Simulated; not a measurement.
# H_C in SiC (F-43m): charge-transition levels and formation energies, part 2 of 2

Wanted: the transition levels of a hydrogen on a lattice site in SiC (F-43m), from a cell of 54 host atoms with 1 C taken out and 1 H put in.

Place-levels on r2SCAN runs: charge-transition levels and formation energies with image-charge correction and potential alignment at the atomic sites; PAW set soft_1.

So far. Step 3 (Placing the levels, r2SCAN): Under r2SCAN the gap is 1.71 eV, (+4/+3) -0.02 (outside the gap) (with band filling), (+3/+2) 0.38, (+2/+1) 0.48, (+1/0) 1.62, (0/−1) 1.97 (outside the gap) (with band filling) eV.

## (4) Levels against the band edges, PBEsol

PBEsol on the same structure is run to see how far the result rests on the functional, though not on the errors that semilocal functionals share.

qm1.pbesol/input.yaml reads:

```yaml
crystal:
  checkpoint: "../qm1.relax.run"
  host: checkpoint
total_charge: -1
basis:
  ecutwfc: 420
  xc_grid: 2
hamiltonian:
  xc: pbesol
  pseudopotentials: { kind: paw, paw: { folder: soft_1 }, xc_functional: pbe }
kpoints:
  mp_grid: { grid: [2, 2, 2], shift: [0.5, 0.5, 0.5] }
scf:
  occupations: { method: fermi_dirac, width: 0.01 }
  max_iter: 100
output:
  forces: true
  eigenvalues: true
  charged_corrections:
    epsilon: 7.06
    static_epsilon: 10.43
    defect_position: [0.416667, 0.416667, 0.416667]
  eigenstates: { localisation: true }
  populations: true
  band_densities: [{ bands: [v1, v1] }, { bands: [c1, c1] }]
  write_density: true
  write_potential: true
  volumetric_format: npy
checkpoint:
  write: "../qm1.pbesol.run"
  compress: false
  write_wavefunctions: false
  write_every: 100000
```

The job ended after 22 s (4 threads of Intel Xeon Platinum 8259CL at 2.50GHz (Skylake/Cascade Lake), shared host; peak memory 1.9 GiB; 80 s of CPU time).

levels.pbesol.yaml reads:

```yaml
host:
  run: host.pbesol.run
  levels_from: { run: edges.pbesol.run }
states: [qm1.pbesol.run, q0_M1.pbesol.run, qp1.pbesol.run, qp2_M1.pbesol.run, qp3.pbesol.run, qp4_M1.pbesol.run, qm1_M2.pbesol.run]
geometry_from:
  qm1.pbesol.run: qm1.relax.run
  q0_M1.pbesol.run: q0_M1.relax.run
  qp1.pbesol.run: qp1.relax.run
  qp2_M1.pbesol.run: qp2_M1.relax.run
  qp3.pbesol.run: qp3.relax.run
  qp4_M1.pbesol.run: qp4_M1.relax.run
  qm1_M2.pbesol.run: qm1_M2.relax.run
  host.pbesol.run: host.relax.run
chemical_potentials:
  C:
    energy: -246.668769
    dataset: "<sha256 of the dataset>"
  H:
    energy: -15.609228
    dataset: "<sha256 of the dataset>"
```

On the command line:

```sh
$ dft place-levels levels.pbesol.yaml -- --threads 4 --pin off --max-ram 7536MiB
```

It took 0.65 s on 4 threads.

Under PBEsol the gap is 1.24 eV, (+4/+3) 0.00 (with band filling), (+3/+2) 0.25, (+2/+1) 0.27, (+1/0) 1.40 (outside the gap) (with band filling), (0/−1) 1.35 (outside the gap) (with band filling) eV; the stage before (r2SCAN) gave a gap of 1.71 eV and levels within 0.62 eV of these.

## (5) A changed set-up

A choice is tested by changing it alone.

levels.try0.yaml is levels.point.yaml with these lines changed:

```diff
-epsilon: 7.06
-static_epsilon: 10.43
+epsilon: 500.0
+static_epsilon: 500.0
```

On the command line:

```sh
$ dft place-levels levels.try0.yaml -- --threads 4 --pin off --max-ram 7536MiB
```

The job ended after 1.1 s (4 threads of Intel Xeon Platinum 8259CL at 2.50GHz (Skylake/Cascade Lake), shared host).

The change: a very large dielectric constant, which removes the point-charge term and changes the alignment.

Levels in eV above the valence top; the changed ones are not the defect's:

|  | gap (eV) | (+4/+3) | (+3/+2) | (+2/+1) | (+1/0) | (0/−1) |
| --- | --- | --- | --- | --- | --- | --- |
| changed | 1.71 | -0.02 | 1.17 | 0.96 | 1.78 | 1.86 |
| as set up | 1.71 | -0.02 | 0.38 | 0.48 | 1.62 | 1.97 |

The largest shift is 0.79 eV, band-filling terms included.

## (6) Cost and result

Levels between neighbouring charges, in eV above each run's own valence top:

|  | gap (eV) | (+4/+3) | (+3/+2) | (+2/+1) | (+1/0) | (0/−1) | CPU time a state at this stage (restarts are quicker than cold starts) |
| --- | --- | --- | --- | --- | --- | --- | --- |
| r2SCAN, 2×2×2 shifted mesh | 1.71 | -0.02 | 0.38 | 0.48 | 1.62 | 1.97 | 1.9 min |
| PBEsol on r2SCAN structures, 2×2×2 shifted mesh | 1.24 | 0.00 | 0.25 | 0.27 | 1.40 | 1.35 | 2.5 min |

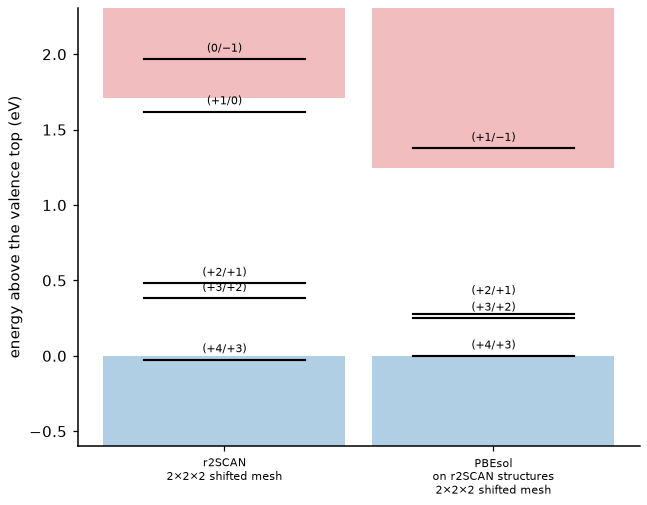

Levels between stable charges at each rung, each against its own band edges (shaded).

## (7) Summary of results

```json
{"gap of the host": "1.71 eV (r2SCAN)", "level (plus 4/plus 3)": "0.02 eV below the valence top (-1.34 eV above the valence top without the band-filling term)", "level (plus 3/plus 2)": "0.38 eV above the valence top", "level (plus 2/plus 1)": "0.48 eV above the valence top", "level (plus 1/0)": "1.62 eV above the valence top", "level (0/minus 1)": "1.97 eV above the valence top, past the conduction bottom (2.32 eV above the valence top without the band-filling term)", "lowest of the charges placed, just above the valence top (0.02 eV)": "+3", "lowest of the charges placed, just below the conduction bottom (0.02 eV)": "0", "lowest formation energy at mid-gap of the charges run, C-rich": "4.32 eV", "lowest formation energy at mid-gap of the charges run, Si-rich": "3.61 eV"}
```

In words: Of the charges placed (−1, 0, +1, +2, +3 and +4), the lowest changes at 0.38 eV (+3/+2), 0.48 eV (+2/+1) and 1.62 eV (+1/0) above the valence top, in a gap of 1.71 eV. (+3/+2) lies nearer to a band edge than the share of the finite-size correction in it (0.82 eV), and that correction holds for a localised charge alone. (+1/0) lies 0.09 eV from a band edge, less than the doubt on such levels. States placed: +4 at 1 μB; +3 at 0 μB; +2 at 1 μB; +1 at 0 μB; 0 at 1 μB; −1 at 0 μB and 2 μB. Other spin states or structures, where not listed, weren't placed. The program finds carriers beyond a band edge of the host and adds a band-filling term at charge −1 (-0.35 eV) and +4 (-1.31 eV); steps to such a charge show no bound level, and a defect level inside a band would be read the same way. Corrections reach 2.2 eV, so the cell is small for these charges and their levels are rough. At charge −1, 0 and +1 the atom put in ends up to 1.1 Å from its starting place, so the name tells the start alone and the levels can join different sites. H is taken at its element; compounds, which aren't counted here, bound the chemical potentials and would shift these formation energies. The program doubts the alignment of potentials for at least one state, a sign that the cell is small. What this leaves open: r2SCAN makes the gap too small and tends to spread out bound carriers.

Calculation against experiment:

| quantity | measured | PBEsol | r2SCAN |
| --- | --- | --- | --- |
| band gap (least gap of the host) (eV) | 2.4 | 1.24 (-1.16 eV) | 1.71 (-0.69 eV) |

Measured values from pmc:7200658 (2020).

How well it matches: For the band gap, of the levels listed nearest comes r2SCAN (-0.69 eV, a clear miss) and farthest PBEsol (-1.16 eV, a clear miss). Local and semilocal functionals usually give gaps below the measured ones. Zero-point and thermal motion shift the measured gap.

[Logs are printed without paths, hosts, clocks, repeated set-up lines and the standing remarks that a program may print on its own settings, such as how far it seeks lower states.]

[Hosts, paths, dates, database ids (printed as entryN), source tags and the programs' standing remarks are cut or masked in the printed files.]

[Where a table of states has a column of steps, it counts the stored structures, which are thinned; the runs took as many ionic steps or more.]

[A defect's name tells the site on which it was built; relaxed atoms can leave that site.]

[For some hosts the program warned that the k-mesh of the response run may be too coarse for force constants and the static dielectric constant; such warnings are not shown here.]
